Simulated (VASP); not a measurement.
# A first-principles U for FeSe2 (Ferroselite), part 4 of 4

Aim: the Hubbard U of FeSe2 (Ferroselite) from the response of a shell to a shift of its potential. The start is a cell from a database of measured crystal structures.

VASP 6.6.1, plane waves and PAW; the level of theory is named at each step.

So far. Step 8 (Shifted potential, relaxed density, alpha 0.1): The run ends at a pressure of -5.48 GPa, with forces up to 0.41 eV/Å. Step 9 (Shifted potential, frozen density, alpha 0.2): Energy at zero smearing: -73.22840 eV.

The database entry behind the starting cell differs from later determinations by our own check (old inner coordinates), so it need not match the best structure at ambient conditions.

### 10. Shifted potential, relaxed density, alpha 0.2

Level of this step: PBEsol, with a shift of one shell's potential, spin-polarised from an antiferromagnetic start; plane waves and PAW (Fe, Fe, Se) (VASP).

INCAR

```
SYSTEM = FeSe2
PREC = Accurate
ENCUT = 350
EDIFF = 1E-06
NELM = 150
ISMEAR = 0
SIGMA = 0.05
LREAL = .FALSE.
ALGO = Normal
GGA = PS
NBANDS = 56
ISPIN = 2
MAGMOM = 3 -3 3 -3 0 0 0 0 0 0 0 0
LASPH = .TRUE.
LMAXMIX = 4
LORBIT = 11
LWAVE = .FALSE.
LCHARG = .FALSE.
KPAR = 2
NCORE = 2
AMIX = 0.2
BMIX = 1E-04
AMIX_MAG = 0.8
BMIX_MAG = 1E-04
LDAU = .TRUE.
LDAUTYPE = 3
LDAUL = 2 -1 -1
LDAUU = 0.2 0 0
LDAUJ = 0.2 0 0
```

POSCAR

```
FeSe2
1.0
    4.8002000000      0.0000000000      0.0000000000
    0.0000000000     11.5646000000      0.0000000000
    0.0000000000      0.0000000000      3.5834000000
Fe Fe Se
1 3 8
Direct
    0.5000000000      0.2500000000      0.5000000000
    0.5000000000      0.7500000000      0.5000000000
    0.0000000000      0.0000000000      0.0000000000
    0.0000000000      0.5000000000      0.0000000000
    0.2873000000      0.4350500000      0.5000000000
    0.2873000000      0.9350500000      0.5000000000
    0.7127000000      0.0649500000      0.5000000000
    0.7127000000      0.5649500000      0.5000000000
    0.7873000000      0.3149500000      0.0000000000
    0.7873000000      0.8149500000      0.0000000000
    0.2127000000      0.1850500000      0.0000000000
    0.2127000000      0.6850500000      0.0000000000
```

KPOINTS

```
Automatic mesh
0
Gamma
3 2 4
0 0 0
```

PAW data sets: Fe, Fe and Se (PBE family, release 64).

Command:

```bash
$ mpirun -np 4 vasp_std
```

Log:

```text
[... set-up lines as in an earlier step ...]
 entering main loop
       N       E                     dE             d eps       ncg     rms          rms(c)
DAV:   1    -0.732275256813E+02   -0.73228E+02   -0.18855E-02  4144   0.170E+00    0.125E+00
DAV:   2    -0.733491114676E+02   -0.12159E+00   -0.16381E-01  4104   0.938E+00    0.412E+00
DAV:   3    -0.732141774185E+02    0.13493E+00   -0.91045E-02  4352   0.702E+00    0.346E-01
DAV:   4    -0.732140184576E+02    0.15896E-03   -0.74279E-03  3600   0.781E-01    0.223E-01
[...]
DAV:   8    -0.732138212546E+02   -0.34169E-05   -0.44450E-05  4160   0.143E-01    0.406E-02
DAV:   9    -0.732138077492E+02    0.13505E-04   -0.21977E-05  4016   0.943E-02    0.142E-02
DAV:  10    -0.732138073721E+02    0.37703E-06   -0.60661E-06  2944   0.160E-02
   1 F= -.73213807E+02 E0= -.73213799E+02  d E =-.158143E-04  mag=    -0.0000
```

Run time: 24 s. Hardware: 4 MPI ranks of Intel Xeon 6975P-C (Granite Rapids), shared host; peak memory 0.86 GiB; 93 s of CPU time.

From OUTCAR (step 10):

```text
  Total       -6.7278786     -7.2755430     -6.7013992      0.0075672      0.0000000      0.0000000
  in kB      -54.1880458    -58.5990747    -53.9747741      0.0609481      0.0000000      0.0000000
  external PRESSURE =     -55.5872982 kB  Pullay stress =       0.0000000 kB

 POSITION                                       TOTAL-FORCE (eV/Angst)
 -----------------------------------------------------------------------------------
      2.40010      2.89115      1.79170         0.000033     -0.000031      0.000000
      2.40010      8.67345      1.79170        -0.000030      0.000037      0.000000
      0.00000      0.00000      0.00000         0.000966      0.003415      0.000000
      0.00000      5.78230      0.00000        -0.000965     -0.003404      0.000000
      1.37910      5.03118      1.79170        -0.347770     -0.201794      0.000000
      1.37910     10.81348      1.79170        -0.364351     -0.161494      0.000000
      3.42110      0.75112      1.79170         0.347733      0.201873      0.000000
      3.42110      6.53342      1.79170         0.364392      0.161398      0.000000
      3.77920      3.64227      0.00000        -0.402244      0.132845      0.000000
      3.77920      9.42457      0.00000        -0.367972      0.164076      0.000000
      1.02100      2.14003      0.00000         0.402246     -0.132689      0.000000
      1.02100      7.92233      0.00000         0.367962     -0.164231      0.000000
 -----------------------------------------------------------------------------------
    total drift:                                0.000009     -0.000079     -0.000000

  FREE ENERGIE OF THE ION-ELECTRON SYSTEM (eV)
  ---------------------------------------------------
  free  energy   TOTEN  =       -73.2138073721 eV

  energy  without entropy=      -73.2137915579  energy(sigma->0) =      -73.21379946

 magnetization (x)
# of ion       s       p       d       tot
------------------------------------------
    1       -0.000  -0.000  -0.000  -0.000
    2        0.000   0.000   0.000   0.000
    3       -0.000  -0.000  -0.000  -0.000
    4        0.000   0.000   0.000   0.000
    5       -0.000  -0.000  -0.000  -0.000
    6        0.000   0.000   0.000   0.000
    7        0.000   0.000   0.000   0.000
    8       -0.000  -0.000  -0.000  -0.000
    9        0.000   0.000  -0.000   0.000
   10       -0.000  -0.000  -0.000  -0.000
   11        0.000   0.000   0.000   0.000
   12       -0.000  -0.000  -0.000  -0.000
--------------------------------------------------
tot         -0.000  -0.000   0.000   0.000

[... 2 parts as in an earlier step ...]

[... 1 further part left out ...]
[key lines of the parts left out:]
E-fermi :   6.1089
```

Energy at zero smearing: -73.21380 eV.

The run ends at a pressure of -5.56 GPa, with forces up to 0.42 eV/Å.

### 11. Summary

This step: linear-response U, PBEsol; plane waves and PAW (VASP 6.6.1).

No new run; the numbers come from the runs before.

Numbers from this step:

```
bare response          : 0.9320 e/eV
screened response      : 0.1850 e/eV
U from linear response : 4.332 eV
```

The electrons in the shell of the shifted atom by potential shift:

```csv
potential shift (eV),frozen density (e),relaxed density (e)
-0.200,6.27,6.43
-0.100,6.37,6.44
0.000,6.46,6.46
0.100,6.55,6.48
0.200,6.64,6.5
```

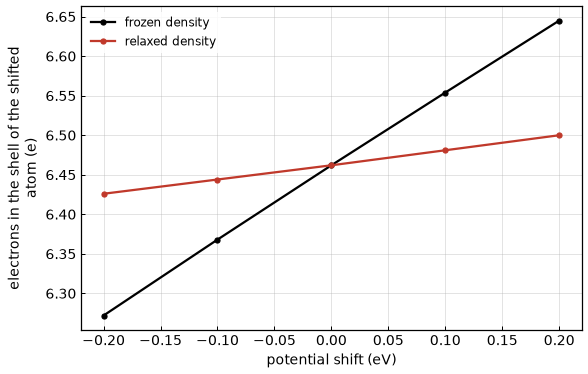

Electrons in the shell of the shifted atom, plotted against potential shift.

### 12. Summary of results

```yaml
u_from_linear_response: 4.33 eV
bare_response: 0.932 e/eV
screened_response: 0.185 e/eV
```

In words: Linear response gives U = 4.3 eV for the d shell of Fe. U = 1/χ − 1/χ₀, with χ the screened and χ₀ the bare slope of the shell's charge; in this program a positive shift raises the charge. The charges are printed to three decimals, which adds noise to both slopes. The value belongs to this projector sphere, magnetic state and cell; a small cell changes it, since the images are shifted too. The bare response exceeds the screened one, as it must for a positive U.

[Lines on the potential files, build, host, timing and source positions are cut from VASP's logs without a mark.]

[Logs are printed without paths, hosts, clocks, repeated set-up lines and the standing remarks that a program may print on its own settings, such as how far it seeks lower states.]

[Hosts, paths, dates, database ids (printed as entryN), source tags and the programs' standing remarks are cut or masked in the printed files.]

[Runs that stopped without an error message from VASP are left out.]

[In band tables of VASP the shares of atoms and orbitals are scaled to a sum of 1 inside the atoms' spheres.]
